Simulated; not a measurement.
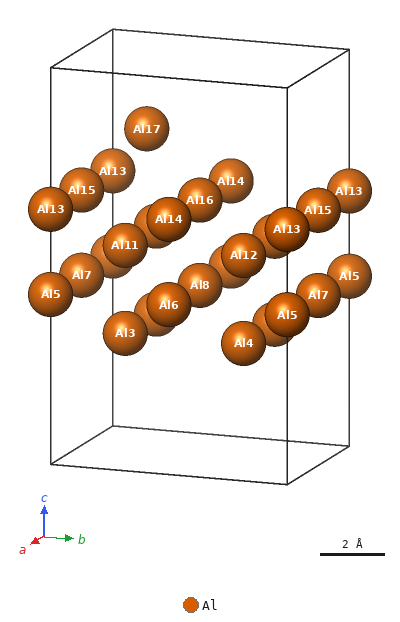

Figure 1. The structure (spheres-only view of the cell of the calculation, with the vacuum cut short, seen slightly off an axis; atoms are numbered from 1 in the order of the input). An atom can appear more than once, as a periodic image.

## Single-point calculation of Al

- system: Al (slab, 17 atoms in the cell)
- method: DFT, LDA, plane waves, PAW, PAW set soft_1, no spin polarisation

The structure derives from an entry of the Crystallography Open Database. Figures and captions count atoms from 1; the log counts them from 0 in places.

## Input file
```yaml
crystal:
  lattice:
    - [5.634373102, 0.0, 0.0]
    - [0.0, 7.9682068563, 0.0]
    - [0.0, 0.0, 19.6723116275]
  atoms:
    - { symbol: Al, position: [0.25, 0.25, 0.2033314679] }
    - { symbol: Al, position: [0.25, 0.75, 0.2033314679] }
    - { symbol: Al, position: [0.75, 0.25, 0.2033314679] }
    - { symbol: Al, position: [0.75, 0.75, 0.2033314679] }
    - { symbol: Al, position: [0.0, 0.0, 0.2749343025] }
    - { symbol: Al, position: [0.0, 0.5, 0.2749343025] }
    - { symbol: Al, position: [0.5, 0.0, 0.2749343025] }
    - { symbol: Al, position: [0.5, 0.5, 0.2749343025] }
    - { symbol: Al, position: [0.25, 0.25, 0.3484027381] }
    - { symbol: Al, position: [0.25, 0.75, 0.3484027381] }
    - { symbol: Al, position: [0.75, 0.25, 0.3484027381] }
    - { symbol: Al, position: [0.75, 0.75, 0.3484027381] }
    - { symbol: Al, position: [0.0, 0.0, 0.4154220298] }
    - { symbol: Al, position: [0.0, 0.5, 0.4154220298] }
    - { symbol: Al, position: [0.5, 0.0, 0.4154220298] }
    - { symbol: Al, position: [0.5, 0.5, 0.4154220298] }
    - { symbol: Al, position: [0.1666666667, 0.1875, 0.5014948318] }
  symmetry: { detect: false }
kpoints:
  mp_grid: { grid: [5, 4, 1] }
hamiltonian:
  xc: lda
  pseudopotentials: { kind: paw, paw: { folder: soft_1 } }
scf:
  occupations: { method: gaussian, width: 0.1 }
  n_extra_bands: 2
output:
  forces: true
  eigenvalues: true
efield:
  axis: 3
  dipole_correction: true
  ramp_width: 0.04
```

Launched with:
```bash
dft run input.yaml --threads 2 --pin off --max-ram 6144MiB --backend cpu --events-out ev --progress --plain --runs-dir out
```

## Output
```
Warning: [file] the record states the generating functional pbe (its physics header spells it `PBE`), which answers neither for hamiltonian.xc's functional nor for the lda family's — results may be inconsistent (PPs are generated against a specific XC)
scf.n_extra_bands = 2 over 26 filled bands (N_el = 51.0): the run solves 28 bands
Engine: dft, aarch64-unknown-linux-gnu
Pseudopotentials: kind: paw
Pseudopotential: Al, paw, valence charge 3, recommended cutoff 420 eV (normal), [file]
Functional definition: SPW92
  exchange = slater_x
  correlation = pw_c
Crystal: 17 atoms, lattice volume = 883.205 Å³
Basis set: ecut = 420 eV, 17313 PW (Γ)
Bands: 28, of which v1, the nominal top of the filled ones, is band 26 counted from 1 (25 counted from 0)
Symmetry: 1 space group operations
k-points: 11 of 20 (time reversal used)
Non-local potential: Al, projectors of the file, l = 0: 2, l = 1: 2, l = 2: 1
PAW form: soft (Blöchl's): semilocal exchange-correlation on the pseudo side does not see the compensation charge
PAW frozen core: Al, regenerated for the run's functional, and the local potential with it (the file was generated under x = pbe(κ = 0.804, μ = 0.2195149727645171), c = pbe(β = 0.06672455060314922))
PAW one-centre angular grid: Al, 110 points (default); XC on 64 Gauss nodes
Initial density: superposition of atomic densities (neutral atoms: chi_scale 0, normalization atom)
Initial wavefunctions: pseudopotential atomic-orbital guess
Functional: x = slater, c = lda
SCF iter   1: F=—  HF=-8716.157722 eV  |F-HF|=—  |Δ(HF+E_count)|=         —  Δρ=1.84e-2  dr2=2.60e1  ethr=3.10e-3  p=-0.000 e·Å  D=-6.74e-9 V/Å  ΔV_dip=0.00 eV  dr2_dipole=1.18e-1  V_vac-E_F(+/−)=6.51/6.51 eV  ⟨swp⟩=8.7  Hψ=2227  notcnv=0
efield: sawtooth ramp at fractional position 0.8324 (placed from the atoms, in the widest stretch of the axis that holds none; the zero of the levels goes with the place), width 0.0400; the density the first Hamiltonian is built on has a dipole p = -0.000 e·Å; the dipole correction subtracts the counter field D = -6.74e-9 V/Å, which shifts the + side's vacuum level by +0.00 eV against the − side's; the planar-averaged density in the ramp window peaks in size at 1.9e-8 e/Å³
preconditioner: auto → LDOS  [metal: Δε(μ)=0.016 eV  Ē_g=4.638 eV  σ=0.100 eV  W_gap=0.09  n_scr=80 (ndim 8)  ℏωp=8.9 eV  f_vac=0.488  D(μ)=11.21/eV (n_scr^D=60)  β→1.0]
SCF iter   2: F=—  HF=-8712.177286 eV  |F-HF|=—  |Δ(HF+E_count)|=    3.98e0  Δρ=9.84e-3  dr2=1.77e0  ethr=3.10e-3  p=-0.076 e·Å  D=-1.56e-2 V/Å  ΔV_dip=0.31 eV  dr2_dipole=2.06e-1  V_vac-E_F(+/−)=4.46/4.15 eV  ⟨swp⟩=4.3  Hψ=912  notcnv=0
SCF iter   3: F=—  HF=-8711.913028 eV  |F-HF|=—  |Δ(HF+E_count)|=   2.64e-1  Δρ=1.98e-3  dr2=2.34e-1  ethr=3.10e-3  p=-0.017 e·Å  D=-3.55e-3 V/Å  ΔV_dip=0.07 eV  dr2_dipole=1.04e-2  V_vac-E_F(+/−)=4.53/4.46 eV  ⟨swp⟩=3.4  Hψ=768  notcnv=0
SCF iter   4: F=—  HF=-8711.885194 eV  |F-HF|=—  |Δ(HF+E_count)|=   2.78e-2  Δρ=6.63e-4  dr2=2.70e-2  ethr=4.59e-4  p=-0.019 e·Å  D=-3.79e-3 V/Å  ΔV_dip=0.07 eV  dr2_dipole=1.81e-3  V_vac-E_F(+/−)=4.36/4.29 eV  ⟨swp⟩=3.0  Hψ=637  notcnv=0
SCF iter   5: F=—  HF=-8711.881658 eV  |F-HF|=—  |Δ(HF+E_count)|=   3.54e-3  Δρ=2.13e-4  dr2=1.30e-3  ethr=5.29e-5  p=-0.014 e·Å  D=-2.94e-3 V/Å  ΔV_dip=0.06 eV  dr2_dipole=5.35e-5  V_vac-E_F(+/−)=4.31/4.25 eV  ⟨swp⟩=2.9  Hψ=638  notcnv=0
SCF iter   6: F=—  HF=-8711.881509 eV  |F-HF|=—  |Δ(HF+E_count)|=   1.49e-4  Δρ=6.45e-5  dr2=8.53e-5  ethr=2.55e-6  p=-0.014 e·Å  D=-2.97e-3 V/Å  ΔV_dip=0.06 eV  dr2_dipole=6.26e-6  V_vac-E_F(+/−)=4.31/4.25 eV  ⟨swp⟩=3.4  Hψ=755  notcnv=0
SCF iter   7: F=—  HF=-8711.881541 eV  |F-HF|=—  |Δ(HF+E_count)|=   3.26e-5  Δρ=1.99e-5  dr2=1.05e-5  ethr=1.67e-7  p=-0.016 e·Å  D=-3.20e-3 V/Å  ΔV_dip=0.06 eV  dr2_dipole=1.05e-6  V_vac-E_F(+/−)=4.31/4.25 eV  ⟨swp⟩=3.2  Hψ=706  notcnv=0
SCF iter   8: F=—  HF=-8711.881542 eV  |F-HF|=—  |Δ(HF+E_count)|=   8.92e-7  Δρ=5.40e-6  dr2=7.32e-7  ethr=2.05e-8  p=-0.016 e·Å  D=-3.27e-3 V/Å  ΔV_dip=0.06 eV  dr2_dipole=1.01e-7  V_vac-E_F(+/−)=4.32/4.25 eV  ⟨swp⟩=3.1  Hψ=660  notcnv=0
SCF iter   9: F=-8711.881542 eV  HF=-8711.881542 eV  |F-HF|=2.58e-8  |Δ(HF+E_count)|=   1.46e-7  Δρ=1.40e-6  dr2=6.07e-8  ethr=1.96e-10  p=-0.016 e·Å  D=-3.30e-3 V/Å  ΔV_dip=0.06 eV  dr2_dipole=3.58e-9  V_vac-E_F(+/−)=4.32/4.25 eV  ⟨swp⟩=14.7  Hψ=2043  notcnv=0
SCF 1 converged in 9 iterations: F = -8711.881542 eV  dr2 = 6.07e-8
  greatest PAW one-centre occupation: 0.560 electrons in one spin orbital (limit 2), on the Al atom at site 16 (counted from 0), in its partial waves of l = 0
SCF converged after 9 iterations
Free energy (F): -8711.881542 eV
Harris-Foulkes:  -8711.881542 eV  (|F-HF|=2.58e-8)
Internal energy: -8711.829978 eV  (E = F + TS)
E sigma→0 (E₀):  -8711.855760 eV
Entropy (-TS):   -0.051565 eV (-3.033 meV/atom)
Fermi energy:    -0.416443 eV
Dipole field:    D = -0.003335 V/Å  (p = -0.016278 e·Å, saw-weighted, corrected)
Work function:   Φ+ = 4.3163 eV   Φ− = 4.2507 eV
Levels:          The Fermi level and band energies are counted from a zero that moves with the ramp; work functions are not
--- Per-component energies (eV) ---
  E_band       = -225.253127
  E_kinetic    = 362.687813
  E_local      = -7774.281437  (includes V_loc(G=0)·N_el)
  E_nonlocal   = 185.800427
  E_hartree    = 3773.966718
  E_xc         = -621.072720
  E_vxc        = -482.017814  (∫ρ·V_xc dr)
  E_paw        = -7568.524620  (= ΣΔE_a)
  E_vpaw       = -65.272177  (= ΣTr[D̂ρ^β])
  E_aug_tail   = -0.000072  (compensation charges beyond the density's cutoff)
  E_efield     = 0.000027  (sawtooth field / dipole correction)
  E_vefield    = -0.102523  (∫n·V_field dr)
  E_ewald      = 2928.646705
  E_core_change = 0.947182  (= ΣΔE_core)
  E_smearing   = -0.051565  (= −TS)
  E_closure    = 0.000000  (closes the sum)
  Σ components = -8711.881542   (vs F -8711.881542, Δ=0.00e0)
--- Forces (eV/Å), atoms counted from 1 ---
  atom   1  Al     0.07151580    -0.00209060     0.26412267
  atom   2  Al    -0.01062099    -0.02288633     0.26460727
  atom   3  Al    -0.07433562     0.01232908     0.18615573
  atom   4  Al     0.01596176    -0.02147694     0.22741371
  atom   5  Al    -0.06145695    -0.02493137    -0.24956848
  atom   6  Al    -0.05019537    -0.00393097    -0.23318320
  atom   7  Al     0.02838249     0.00741726    -0.20888187
  atom   8  Al     0.03433932    -0.00008813    -0.21692429
  atom   9  Al     0.03490617    -0.05652543    -0.03794888
  atom  10  Al     0.00732669    -0.00226843     0.09181002
  atom  11  Al    -0.03314464    -0.00370805    -0.14005023
  atom  12  Al     0.00027040     0.06861346     0.04404730
  atom  13  Al    -0.67208578    -0.81411310    -0.69197152
  atom  14  Al    -0.04425550    -0.15624009     0.26237187
  atom  15  Al     0.04370105     0.12839554     0.27673404
  atom  16  Al     0.04930143    -0.09538661     0.16271567
  atom  17  Al     0.66038176     0.98687261     0.00000567
  max |Σ_I F_I| component: 1.46e-3 eV/Å
--- Band table (eV; the first three rows and the last of 11) ---
  k-point 0: bands = ["-10.8926", "-8.6963", "-8.6041", "-8.4682", "-6.5600", "-6.3518", "-6.2658", "-6.1653", "-5.5507", "-4.3371", "-4.2933", "-4.1359", "-4.0485", "-3.9156", "-3.8871", "-3.5337", "-3.0282", "-2.5578", "-2.5400", "-2.1584", "-2.1123", "-1.4123", "-1.3241", "-1.1709", "-0.9444", "-0.8668", "-0.5628", "-0.2801"]
  k-point 1: bands = ["-10.7493", "-9.6076", "-8.3964", "-7.5426", "-7.0363", "-6.2538", "-6.1963", "-5.6848", "-5.1229", "-5.0906", "-5.0394", "-4.1759", "-3.9848", "-3.7954", "-3.6914", "-3.1155", "-3.0744", "-2.9000", "-2.5471", "-2.4893", "-2.1185", "-1.5813", "-1.1868", "-0.9827", "-0.6251", "-0.4556", "-0.4186", "0.1134"]
  k-point 2: bands = ["-10.3512", "-10.2864", "-8.1210", "-7.8296", "-6.0391", "-5.8167", "-5.7893", "-5.7591", "-5.7318", "-5.7227", "-5.3933", "-4.7069", "-3.8229", "-3.4838", "-3.3904", "-3.3301", "-3.2491", "-3.0686", "-2.6857", "-1.8708", "-1.4273", "-1.3758", "-1.3346", "-1.2891", "-1.0337", "-0.8087", "-0.3109", "-0.1784"]
  k-point 10: bands = ["-10.0146", "-9.1023", "-8.8749", "-7.9819", "-7.6815", "-6.8693", "-6.7209", "-6.2855", "-5.9163", "-5.4431", "-4.9506", "-4.3479", "-3.7789", "-3.4749", "-3.3220", "-3.1211", "-2.5410", "-2.4086", "-2.0045", "-1.8890", "-1.4779", "-1.0005", "-0.9531", "-0.8729", "-0.4906", "-0.1726", "-0.0657", "0.3994"]
```

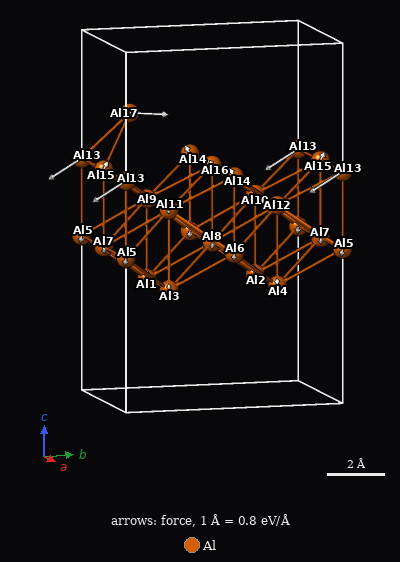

Figure 2. Forces on the atoms as white arrows (ball-and-stick view of the cell of the calculation, with the vacuum cut short, seen slightly off an axis; atoms are numbered from 1 in the order of the input); the smallest are left out. The largest act on Al13 (1.26 eV/Å); Al17 (1.19 eV/Å). The geometry is not a stationary point of this energy.

## Summary

```csv
quantity,value
outcome,converged
electrons treated,51
free energy,−8711.8815 eV
Fermi energy,−0.416 eV
gap on the k-point mesh,none (metallic)
largest force (length of the vector),1.262 eV/Å
hardware,"2 threads of Arm Neoverse V1, 24 GiB of memory available, shared host"
wall time,18 s (CPU time 35 s)
peak memory,0.76 GiB
```

Settings chosen away from the usual ones: scf.n_extra_bands set to 2; crystal.symmetry set to {"detect": false}; basis.ecutwfc removed. The program warns: the PAW datasets were made with another functional.
